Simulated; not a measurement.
# Electron–phonon coupling in MgB₂

MgB₂ (space group P6/mmm, No. 191), a = 3.078 Å and c = 3.515 Å. Computed with PBE: phonons by linear response on 6 × 6 × 4 wavevectors and couplings interpolated to a 30 × 30 × 20 mesh, at the computed lattice constants.

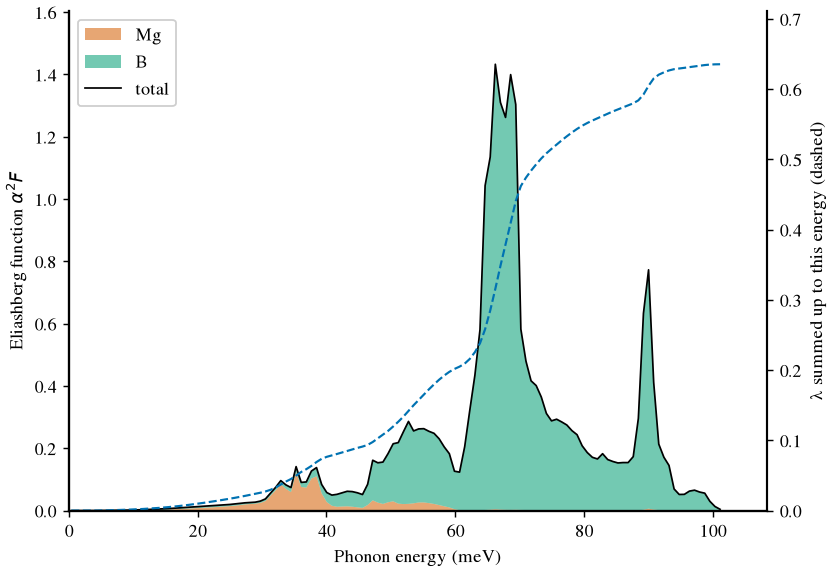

α²F counts the phonons at each energy, weighted by how strongly they scatter electrons at the Fermi level; λ is twice the integral of α²F(ω)/ω. The dashed line ends at λ = 0.64. Phonons under 66.3 meV supply half of it. B accounts for 88 % of λ. The logarithmic mean of the phonon energies, weighted by the coupling, is 60.3 meV.

The run (DFPT phonons and electron-phonon coupling, PBE, MgB2, 3 atoms, k-mesh 18×18×16, cutoff 420 eV, q-mesh 6×6×4, dense mesh 30×30×20) took 2.9 min on 1 × NVIDIA GB200 (shared by up to 2 runs) with 16 threads of Arm Neoverse V2, shared host.
